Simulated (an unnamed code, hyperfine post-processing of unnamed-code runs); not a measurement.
**17O NMR of paramagnetic CoO**

Wanted: contact shifts and dipolar anisotropies of 17O in paramagnetic CoO at 330 K.

Calculated with the unnamed code; DFT, PBEsol+U, plane-wave PAW, default files (PAW set soft_2), collinear spin, scalar-relativistic.

In doubt: where a d or f shell is part filled, a hybrid can land on a higher state (unnamed code), so the values of those runs are not to be relied on.

## 1. Starting point

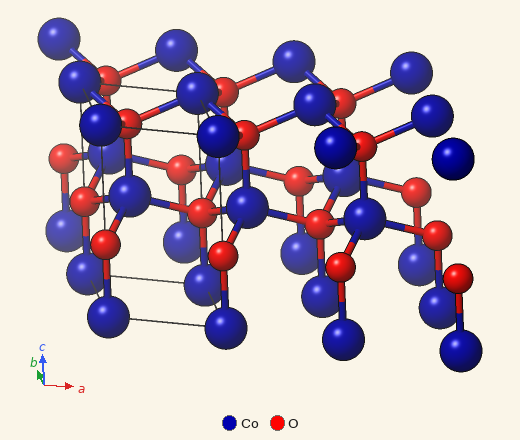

The starting structure, seen slightly off an axis (cobalt blue, oxygen red). 3×2×1 cells are drawn. Bonds to atoms that aren't drawn are left out. Some periodic images of atoms are drawn too.

The cell is a computed entry of the Materials Project; it need not be the form that is stable at ambient conditions. The atoms were relaxed beforehand at this level of theory at fixed cell, with all moments parallel.

## 2. All moments parallel

With all Co moments parallel, the spin density at each nucleus is that of the fully magnetised paramagnet. A Hubbard U holds the open shell closer to the ion than the plain functional does, which changes how much spin reaches the ligands.

input.yaml

```yaml
crystal:
  lattice:
    - [3.1976457435, 0.0, 0.0]
    - [-1.5988228718, 2.7692424462, 0.0]
    - [0.0, 0.0, 5.22870971]
  atoms:
    - { symbol: Co, position: [0.3333333333, 0.6666666667, 0.4992465291], spin: 3.0 }
    - { symbol: Co, position: [0.0, 0.0, -0.0007912], spin: 3.0 }
    - { symbol: O, position: [0.3333333333, 0.6666666667, 0.8757566618] }
    - { symbol: O, position: [0.0, 0.0, 0.3757890091] }
magnetization:
  spin_polarized: true
kpoints:
  mp_grid: { grid: [9, 9, 5] }
scf:
  lower_state_search: "off"
  occupations: { method: fermi_dirac, width: 0.02 }
hamiltonian:
  xc: pbesol
  hubbard: [{ species: Co, l: d, u_eff: 3.3 }]
output:
  efg:
    contact_densities: true
    quadrupole_moments_barn: { Co: 0.42, O: -0.02558 }
  forces: false
  write_density: true
  write_potential: true
  elf: true
  volumetric_format: npy
```

Started as:

```console
dft run input.yaml --threads 4 --pin off --max-ram 8192MiB --backend cpu --events-out ev --progress --plain --runs-dir out
```

Numbers of over 12 decimals in the logs are rounded to 6 here.

The program printed:

```text
[a pick of lines, long numbers rounded; other set-up, energy and force rows are left out]
Functional definition: PBEsol
Crystal: 4 atoms, lattice volume = 46.301 Å³
Basis set: ecut = 420 eV, 917 PW (Γ)
Symmetry: 6 space group operations
Magnetic group: BNS 156.49 (UNI 1279), of the structure as read, at distance tolerance 3.6e-5 Å
k-points: 50 of 405 (time reversal used)
Functional: x = pbesol(κ = 0.804, μ = 0.123457), c = pbesol(β = 0.046)
SCF iter   1: F=—  HF=-11304.116536 eV  |F-HF|=—  |Δ(HF+E_count)|=         —  Δρ=2.63e-1 (↑6.72e-2 ↓2.63e-1)  dr2=3.77e1  dr2_m=4.79e0  M=4.127 μB ∫|m|=4.127 μB  β_m=0.30  ethr=3.10e-3  ⟨swp⟩=5.2  Hψ=12107  notcnv=0
preconditioner: auto → Kerker (q_TF=auto, 2.725 Å⁻¹)  [metal: Δε(μ)=0.008 eV  Ē_g=12.616 eV  σ=0.020 eV  W_gap=0.10  n_scr=22 (ndim 8)  ℏωp=29.9 eV  f_vac=0.000  D(μ)=6.17/eV (n_scr^D=98)]
SCF iter   2: F=—  HF=-11301.042730 eV  |F-HF|=—  |Δ(HF+E_count)|=    3.07e0  Δρ=5.23e-2 (↑5.23e-2 ↓4.65e-2)  dr2=1.67e0  dr2_m=2.33e-1  M=6.003 μB ∫|m|=6.005 μB  β_m=0.30  ethr=3.10e-3  ⟨swp⟩=3.0  Hψ=7457  notcnv=0  defer=313
SCF iter   3: F=—  HF=-11301.240945 eV  |F-HF|=—  |Δ(HF+E_count)|=   1.98e-1  Δρ=4.31e-2 (↑2.89e-2 ↓4.31e-2)  dr2=7.25e-1  dr2_m=2.63e-1  M=6.000 μB ∫|m|=6.000 μB  β_m=0.64  ethr=3.10e-3  ⟨swp⟩=2.4  Hψ=5261  notcnv=0  defer=351
SCF iter   4: F=—  HF=-11302.352397 eV  |F-HF|=—  |Δ(HF+E_count)|=    1.11e0  Δρ=2.87e-2 (↑1.31e-2 ↓2.87e-2)  dr2=2.85e-1  dr2_m=7.46e-2  M=6.000 μB ∫|m|=6.004 μB  β_m=0.81  ethr=1.58e-3  ⟨swp⟩=2.4  Hψ=4647  notcnv=0  defer=351
SCF iter   5: F=—  HF=-11302.837968 eV  |F-HF|=—  |Δ(HF+E_count)|=   4.86e-1  Δρ=1.62e-2 (↑5.72e-3 ↓1.62e-2)  dr2=7.76e-2  dr2_m=3.32e-2  M=6.000 μB ∫|m|=6.009 μB  β_m=0.82  ethr=6.19e-4  ⟨swp⟩=2.4  Hψ=6531  notcnv=0  defer=348
SCF iter   6: F=—  HF=-11302.934891 eV  |F-HF|=—  |Δ(HF+E_count)|=   9.69e-2  Δρ=5.29e-3 (↑2.61e-3 ↓5.29e-3)  dr2=1.84e-2  dr2_m=2.16e-3  M=6.000 μB ∫|m|=6.008 μB  β_m=0.91  ethr=1.69e-4  ⟨swp⟩=2.2  Hψ=4712  notcnv=0  defer=349
SCF iter   7: F=—  HF=-11302.936365 eV  |F-HF|=—  |Δ(HF+E_count)|=   1.47e-3  Δρ=1.99e-3 (↑1.68e-3 ↓1.99e-3)  dr2=3.38e-3  dr2_m=1.39e-4  M=6.000 μB ∫|m|=6.007 μB  β_m=0.78  ethr=3.99e-5  ⟨swp⟩=2.3  Hψ=5461  notcnv=0  defer=349
SCF iter   8: F=—  HF=-11302.936038 eV  |F-HF|=—  |Δ(HF+E_count)|=   3.27e-4  Δρ=9.45e-4 (↑7.00e-4 ↓9.45e-4)  dr2=5.77e-4  dr2_m=4.06e-5  M=6.000 μB ∫|m|=6.007 μB  β_m=0.80  ethr=7.36e-6  ⟨swp⟩=2.5  Hψ=5361  notcnv=0  defer=349
SCF iter   9: F=—  HF=-11302.936310 eV  |F-HF|=—  |Δ(HF+E_count)|=   2.72e-4  Δρ=3.00e-4 (↑1.49e-4 ↓3.00e-4)  dr2=5.96e-5  dr2_m=9.33e-6  M=6.000 μB ∫|m|=6.007 μB  β_m=0.77  ethr=1.25e-6  ⟨swp⟩=2.0  Hψ=4514  notcnv=0  defer=349
SCF iter  10: F=—  HF=-11302.936326 eV  |F-HF|=—  |Δ(HF+E_count)|=   1.61e-5  Δρ=1.15e-4 (↑8.13e-5 ↓1.15e-4)  dr2=8.93e-6  dr2_m=1.62e-6  M=6.000 μB ∫|m|=6.007 μB  β_m=0.88  ethr=1.29e-7  ⟨swp⟩=2.3  Hψ=4146  notcnv=0  defer=349
SCF iter  11: F=—  HF=-11302.936335 eV  |F-HF|=—  |Δ(HF+E_count)|=   9.33e-6  Δρ=8.16e-5 (↑3.72e-5 ↓8.16e-5)  dr2=3.45e-6  dr2_m=5.38e-7  M=6.000 μB ∫|m|=6.007 μB  β_m=0.94  ethr=1.94e-8  ⟨swp⟩=2.0  Hψ=4227  notcnv=0  defer=349
SCF iter  12: F=—  HF=-11302.936339 eV  |F-HF|=—  |Δ(HF+E_count)|=   3.30e-6  Δρ=2.91e-5 (↑1.06e-5 ↓2.91e-5)  dr2=2.48e-7  dr2_m=7.82e-8  M=6.000 μB ∫|m|=6.007 μB  β_m=0.97  ethr=7.50e-9  ⟨swp⟩=2.1  Hψ=4323  notcnv=0  defer=349
SCF iter  13: F=—  HF=-11302.936339 eV  |F-HF|=—  |Δ(HF+E_count)|=   4.13e-7  Δρ=1.09e-5 (↑8.77e-6 ↓1.09e-5)  dr2=1.07e-7  dr2_m=6.10e-9  M=6.000 μB ∫|m|=6.007 μB  β_m=0.96  ethr=2.17e-10  ⟨swp⟩=8.9  Hψ=12636  notcnv=0
iter 14 met the thresholds in force, and the SCF goes on: an eigenvalue changes by 1.08 meV, over its tolerance of 0.50 meV (output.eigenvalues, Limitations)
SCF iter  14: F=-11302.936339 eV  HF=-11302.936339 eV  |F-HF|=7.75e-8  |Δ(HF+E_count)|=   4.33e-8  Δρ=1.01e-5 (↑8.21e-6 ↓1.01e-5)  dr2=9.90e-8  dr2_m=2.37e-9  M=6.000 μB ∫|m|=6.007 μB  β_m=0.84  ethr=2.17e-10  ⟨swp⟩=3.0  Hψ=7629  notcnv=0
SCF iter  15: F=-11302.936339 eV  HF=-11302.936339 eV  |F-HF|=9.88e-10  |Δ(HF+E_count)|=   1.30e-8  Δρ=2.83e-6 (↑1.93e-6 ↓2.83e-6)  dr2=8.88e-9  dr2_m=3.33e-10  M=6.000 μB ∫|m|=6.007 μB  ethr=2.15e-10  ⟨swp⟩=1.0  Hψ=7808  notcnv=0
SCF 1 converged in 15 iterations: F = -11302.936339 eV  dr2 = 8.88e-9
SCF converged after 15 iterations
an eigenvalue changed by more than its tolerance at an iteration that met the thresholds in force, so the SCF went on 1 time: the last check found none over its tolerance
Magnetization: 6.0000 μB (26.0000 up, 20.0000 down)
Absolute magnetization: 6.0043 μB (∫|ρ↑−ρ↓|, with the PAW one-centre terms)
Per-site moments (μB) at R_I (Å): [(2.435758, 0.806753), (2.435770, 0.806749), (0.219444, 0.806749), (0.219460, 0.806753)]
Free energy (F): -11302.936339 eV
Fermi energy:    10.624428 eV
--- PAW observables at the nuclei: V_zz in 10²¹ V/m², potentials from the cell's mean, atoms counted from 1 ---
  atom   1  Co V_zz =    -0.393015   η = 0.0000   by run symmetry: allowed   C_q = -3.9913 MHz
            electrostatic potential = -3384.495785 V   contact ρ = 114428.148090 e/Å³   contact ρ_s (e/Å³): all electrons -2.155327, valence +4.651650
  atom   2  Co V_zz =    -0.389117   η = 0.0000   by run symmetry: allowed   C_q = -3.9517 MHz
            electrostatic potential = -3384.495222 V   contact ρ = 114428.144814 e/Å³   contact ρ_s (e/Å³): all electrons -2.154891, valence +4.652123
  atom   3  O  V_zz =    +0.214452   η = 0.0000   by run symmetry: allowed   C_q = -0.1326 MHz
            electrostatic potential = -624.052499 V   contact ρ = 2142.499565 e/Å³   contact ρ_s (e/Å³): all electrons +1.669688, valence +2.037923
  atom   4  O  V_zz =    +0.216604   η = 0.0000   by run symmetry: allowed   C_q = -0.1340 MHz
            electrostatic potential = -624.053476 V   contact ρ = 2142.500665 e/Å³   contact ρ_s (e/Å³): all electrons +1.669884, valence +2.038141
--- Band table (eV; the first three rows and the last of 100) ---
  k-point 0 ↑: bands = ["-85.7007", "-85.6994", "-49.1351", "-49.1351", "-49.1318", "-49.1318", "-49.0939", "-49.0741", "-8.7489", "-8.1393", "3.7769", "3.7769", "3.8065", "3.8351", "4.1390", "4.1390", "6.5889", "6.6984", "6.6984", "6.9814", "6.9814", "9.5974", "9.5974", "10.2425", "10.4442", "10.4442", "10.7892", "16.0422", "17.7378", "24.0604", "24.0604", "24.5705"]
  k-point 1 ↑: bands = ["-85.7006", "-85.6994", "-49.1348", "-49.1348", "-49.1321", "-49.1321", "-49.0921", "-49.0759", "-8.6898", "-8.1962", "3.6804", "3.7121", "3.8011", "3.8011", "4.0921", "4.0921", "6.7401", "6.7401", "6.9744", "6.9744", "7.0224", "9.6567", "9.6709", "9.6709", "10.3595", "10.3595", "11.5549", "15.3085", "18.4519", "23.2976", "24.0462", "24.0462"]
  k-point 2 ↑: bands = ["-85.7004", "-85.6995", "-49.1341", "-49.1341", "-49.1328", "-49.1328", "-49.0871", "-49.0809", "-8.5355", "-8.3467", "3.5074", "3.5434", "3.8737", "3.8737", "3.9838", "3.9838", "6.8380", "6.8380", "6.9308", "6.9308", "7.9309", "8.8580", "9.8749", "9.8749", "10.1396", "10.1396", "12.7477", "14.0565", "19.7465", "21.3848", "24.1268", "24.1268"]
  k-point 49 ↓: bands = ["-82.5955", "-82.5947", "-46.0976", "-46.0968", "-46.0938", "-46.0917", "-46.0627", "-46.0620", "-7.4336", "-7.4324", "4.8805", "4.8808", "5.1959", "5.1990", "6.7744", "6.7747", "9.2393", "9.3404", "9.3414", "9.4231", "11.7284", "11.8684", "12.7774", "12.7776", "13.3582", "13.3584", "19.0483", "19.0725", "19.3617", "19.3619", "21.0025", "21.0040"]
Occupation matrices written to <dir>
```

Wall time 8.2 s (4 threads of Arm Neoverse V1, shared host); peak memory 0.47 GiB.

The cell holds 6.00 μB on 2 Co, so S = 1.50. The contact field is B = (2μ₀/3) μB ρ_s, 7.769 T for 1 e/Å³, and A_iso = γB/(2πS) sums over all ions. The valence part leaves out the polarisation of the shells that the files keep in the core (H has none; for Li and Na most or all inner electrons count as valence):

```tsv
site	atom	atoms in cell	links to Co	field (T)	valence part (T)	A_iso (MHz)
O	3	2	bonded to 4 Co at 1.96 to 1.97 Å	13.0	15.8	-49.9
```

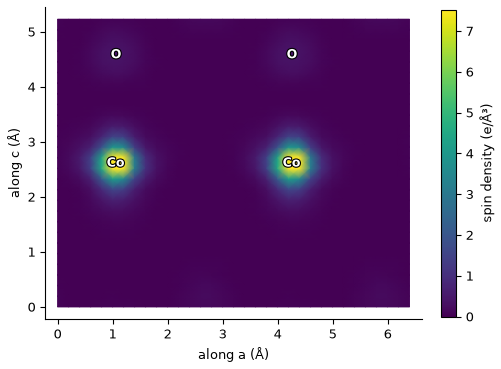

Spin density in the ac plane at fractional y = 0.667, with atoms of Co and O within 0.2 Å of it.

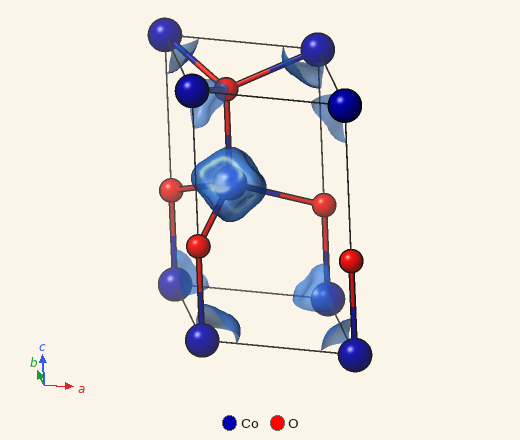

Surface of spin density = 0.43 e/Å³, which holds about 70 % of the integral of its size. Bonds to atoms that aren't drawn are left out.

## 3. Spin flips

Above the ordering point the moments are not free: their couplings set the Weiss constant, which scales every shift. Reversing one ion measures these couplings, and shows at once how much of each shift that ion sends.

input.yaml, the sections that differ from step 2:

```yaml
crystal:
  lattice:
    - [3.1976457435, 0.0, 0.0]
    - [-1.5988228718, 2.7692424462, 0.0]
    - [0.0, 0.0, 5.22870971]
  atoms:
    - { symbol: Co, position: [0.3333333333, 0.6666666667, 0.4992465291], spin: -2.4 }
    - { symbol: Co, position: [0.0, 0.0, -0.0007912], spin: 2.4 }
    - { symbol: O, position: [0.3333333333, 0.6666666667, 0.8757566618] }
    - { symbol: O, position: [0.0, 0.0, 0.3757890091] }
output:
  efg:
    contact_densities: true
    quadrupole_moments_barn: { Co: 0.42, O: -0.02558 }
  forces: false
# magnetization, kpoints, scf, hamiltonian: as in step 2
```

The program printed:

```text
[a pick of lines, long numbers rounded; other set-up, energy and force rows are left out]
[...]
atom   1  Co V_zz =    +1.248397   η = 0.0000   by run symmetry: allowed   C_q = +12.6782 MHz
[...]
atom   2  Co V_zz =    +1.250874   η = 0.0000   by run symmetry: allowed   C_q = +12.7033 MHz
[...]
atom   3  O  V_zz =    +0.627494   η = 0.0000   by run symmetry: allowed   C_q = -0.3881 MHz
[...]
atom   4  O  V_zz =    +0.629682   η = 0.0000   by run symmetry: allowed   C_q = -0.3895 MHz
[...]
Occupation matrices written to <dir>
```

Elapsed: 7.2 s, on 4 threads; peak memory 0.43 GiB; 27 s of CPU time.

The parallel state has -11302.9363 eV at zero smearing. Each flip reverses one ion with all its periodic images. It gives an energy and, by half the change of the contact field, the share of that set of ions in each shift at 330 K (ppm; atoms of one site can get unlike shares):

```tsv
atom reversed	energy (eV)	change (meV)	O
Co1	-11303.0265	-90.1	11300 / 32700
```

In mean-field theory Θ = ΔE (S + 1) / (6 S k_B): Θ = -291 K. Couplings between an ion and its own images are missing, and in this cell images lie no farther than 1.2 times the shortest distance between magnetic ions, so couplings that may matter are lost and this Θ is not relied on. Θ = 0 is used for the shifts.

## 4. The ladder of functionals

Spin transfer to the ligands hangs on how far the functional delocalises the open shell, so other levels show how much the fields depend on it.

Contact fields (T) with all moments parallel; times on 4 threads of Arm Neoverse V1, shared host. PBE0 ran on a 6×6×3 mesh, against 9×9×5 for the first row.

```tsv
level	moment (μB)	time	O
PBEsol +U Co 3.3 eV	6.00	8.2 s	13.0
PBEsol +U Co 5 eV	6.00	6.9 s	11.6
PBEsol (gap closed)	5.85	6.3 s	15.8
PBE0 (in doubt)	6.00	36 s	13.7
```

## 5. From fields to shifts

The shift is δ = B · g μB (S + 1) / (3 k_B (T − Θ)) with g = 2; at 330 K and Θ = 0 K one tesla gives 3392 ppm. The anisotropy is a sum over point dipoles on the Co ions, scaled alike; on atoms bound to Co, spin in their own p shell adds an anisotropy that this leaves out.

```tsv
site	nucleus	δ_iso (ppm)	with the calculated Θ	reduced anisotropy (ppm)	asymmetry
O	17O	44000	23400	13	0.00
```

The reduced anisotropy is δ_zz − δ_iso, with zz the principal value farthest from δ_iso. The Weiss constant adds its own doubt: exchange couplings from semilocal functionals with a U can miss even their sign, and a Θ lower by 100 K would lower every shift by 23 %.

## 6. Outcome

| Property | Result |
| --- | --- |
| spin of Co | 1.50 |
| Weiss constant, mean field (rough, not used) | -291 K |
| 17O contact shift at 330 K, Θ = 0 K | 44000 ppm |

What this shows: At 330 K the Co moments shift 17O on O by 44000 ppm, scaled with a pure Curie law. No measured Weiss constant is at hand, and the one from single flips is too rough to scale with, so the shifts are given for a pure Curie law; the couplings found are strong, so their size is uncertain by a factor of two or more. The flip reverses only 6 of the 12 nearest couplings; if all are alike and farther ones are small, Θ would be near -581 K, and at 330 K every shift would be 0.36 times the value at Θ = 0. The calculated Θ of -291 K would multiply them by 0.53. Over the levels shown that keep the moment and carry no mark, the field at O runs from 11.6 T (PBEsol +U Co 5 eV) to 13.0 T (PBEsol +U Co 3.3 eV). Some levels end with another total moment, so their fields belong to another state. 2 further runs of this session (trial settings, or flips that did not finish) are not shown. All this holds only well above the ordering temperature and the strongest exchange, neither of which is computed. The orbital (chemical) shift and the pseudocontact shift from g anisotropy are not included. The moment is taken as spin only; Co in this state can carry an orbital part, which raises the real effective moment. For anions bound to the magnetic ion the point-dipole anisotropy lacks the spin in their own p orbitals, and their lines are broad and relax fast. The dipole sum is for a spherical crystallite; bulk susceptibility, which broadens real lines, and quadrupolar couplings are left out.

[Logs are printed without paths, hosts, clocks, repeated set-up lines and the standing remarks that a program may print on its own settings, such as how far it seeks lower states.]

[Hosts, paths, dates, database ids (printed as entryN), source tags and the programs' standing remarks are cut or masked in the printed files.]
